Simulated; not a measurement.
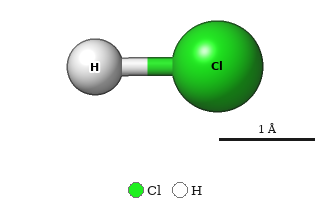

Figure 1. The input geometry (ball-and-stick view, seen at a tilt).

# Run report: HCl, geometry relaxation

HCl, computed with RKS PBE0-D4/def2-TZVP.

Figures and captions count atoms from 1; the log counts them from 0 in places.

### The program's output
```
Functional definition: PBE0
  name "PBE0"
  cite "Adamo & Barone, J. Chem. Phys. 110, 6158 (1999) doi:10.1063/1.478522"
  cite "Perdew, Burke & Ernzerhof, Phys. Rev. Lett. 77, 3865 (1996) doi:10.1103/PhysRevLett.77.3865"
  parent pbe
  parameter a = 0.25
  parameter kappa = 0.804
  parameter beta = 0.06672455060314922
  exchange = (1 - a)*pbe_x(kappa = kappa, mu = beta*pi^2/3) + a*exact_x
  correlation = pbe_c(beta = beta)
312 factors; their error is unknown
mean field evaluation 1: about -12535.0581 eV, gradient 9.4e0 eV
mean field evaluation 2: about -12535.1380 eV, gradient 8.7e0 eV
mean field evaluation 4: about -12535.2767 eV, gradient 2.2e-1 eV
mean field evaluation 8: about -12535.3153 eV, gradient 5.8e-4 eV
mean field -12535.31530904 eV, -460.6643408654 hartree, gradient 4.2e-5 eV, S^2 0.000000; 0 other end points of the search recorded, 0 dependent functions left out
the calculation of the forces begins
reference -12535.31532443 eV, -460.6643414309 hartree; 9, 9 occupied and 34, 34 virtual orbitals, 312 factors
relax step   1: F+E_penalty+E_count = -12535.31989362 eV  Δ(F+E_penalty+E_count) = +0.000e0 eV  max|allowed force component| = 2.243e-1 eV/Å  Δτ_max = 0.0000 Å  (20 SCF iters, accepted)
these checks for a lower state are left out or cut short: starts, cluster_reference, orbital_swaps, neighbouring_geometries, increment
312 factors; their error is unknown
mean field evaluation 16: about -12535.3163 eV, gradient 9.5e-6 eV
mean field -12535.31626879 eV, -460.6643761354 hartree, gradient 9.8e-6 eV, S^2 0.000000; 0 other end points of the search recorded, 0 dependent functions left out
the calculation of the forces begins
reference -12535.31628415 eV, -460.6643767000 hartree; 9, 9 occupied and 34, 34 virtual orbitals, 312 factors
relax step   2: F+E_penalty+E_count = -12535.32084940 eV  Δ(F+E_penalty+E_count) = -9.558e-4 eV  max|allowed force component| = 9.155e-2 eV/Å  Δτ_max = 0.0025 Å  (25 SCF iters, accepted)
these checks for a lower state are left out or cut short: starts, cluster_reference, orbital_swaps, neighbouring_geometries, increment
312 factors; their error is unknown
mean field -12535.31645841 eV, -460.6643831038 hartree, gradient 1.0e-5 eV, S^2 0.000000; 0 other end points of the search recorded, 0 dependent functions left out
the calculation of the forces begins
reference -12535.31647375 eV, -460.6643836677 hartree; 9, 9 occupied and 34, 34 virtual orbitals, 312 factors
relax step   3: F+E_penalty+E_count = -12535.32103628 eV  Δ(F+E_penalty+E_count) = -1.869e-4 eV  max|allowed force component| = 1.277e-3 eV/Å  Δτ_max = 0.0017 Å  (25 SCF iters, accepted)
312 factors; their error is unknown
mean field evaluation 32: about -12535.1427 eV, gradient 8.7e0 eV
```

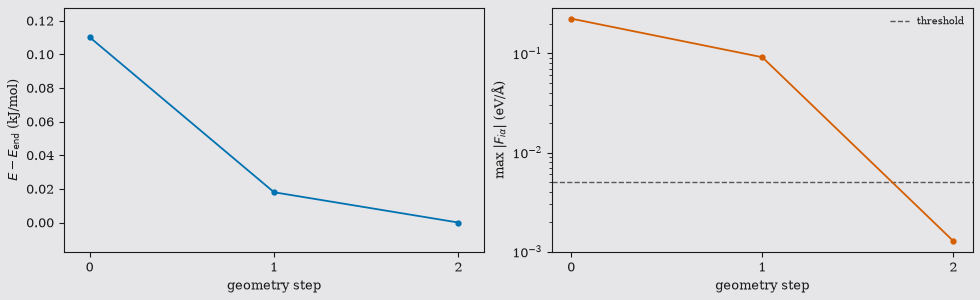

Figure 2. Progress of the relaxation, step by step (the first geometry is step 0 here and step 1 in the log). The largest moves after the best rigid fit, 0.004 Å, are those of Cl1 and H2. By element the largest moves are Cl 0.004 Å, H 0.004 Å. Among the contacts that change: Cl1–H2 1.287 → 1.279 Å. After 2 geometry steps the energy has fallen by 0.11 kJ/mol. The largest force component goes from 0.22 to 0.0013 eV/Å. (Atoms are counted from 1 in the order of the input.)

```
mean field -12535.31645841 eV, -460.6643831038 hartree, gradient 1.0e-5 eV, S^2 0.000000; 1 other end points of the search recorded, 0 dependent functions left out
the calculation of the forces begins
reference -12535.31647375 eV, -460.6643836677 hartree; 9, 9 occupied and 34, 34 virtual orbitals, 312 factors
Total energy: -12535.32105162 eV, -460.6645519014 hartree
Atom 0 at    -1.288315    -2.422518     0.916621 Å, force    -0.000677    -0.001277     0.000486 eV/Å
Atom 1 at    -0.720495    -1.351642     0.508956 Å, force     0.000677     0.001277    -0.000486 eV/Å
Dipole moment:     0.116601     0.219903    -0.083714 e Å
```

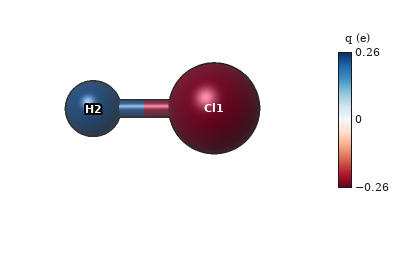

Figure 3. Mulliken charges, as the colour of each atom (ball-and-stick view, seen on its broad side; atoms are numbered from 1 in the order of the input). By element: Cl −0.25 and H +0.25 e.

The run was set up as follows.

### The input
```yaml
crystal:
  periodic: [false, false, false]
  atoms:
    - {symbol: Cl, position_ang: [-1.290205, -2.426083, 0.917978]}
    - {symbol: H, position_ang: [-0.718605, -1.348077, 0.507599]}
basis:
  gaussian: {orbitals: def2-TZVP}
hamiltonian: {xc: pbe0, dispersion: d4}
relax: {f_tol: 0.005, max_steps: 200}
```

### Summary

| quantity | value |
| --- | --- |
| outcome | converged |
| total energy | −12535.3211 eV |
| mean-field energy | −12535.3165 eV |
| dispersion energy | −0.0046 eV |
| SCF solution under orbital rotations | stable |
| largest force (length of the vector) at the end | 0.002 eV/Å |
| dipole moment | 1.26 D |
| hardware | 4 CPU threads, shared host |
| wall time | 0.55 s (CPU time 1.4 s) |
| peak memory | 0.08 GiB |
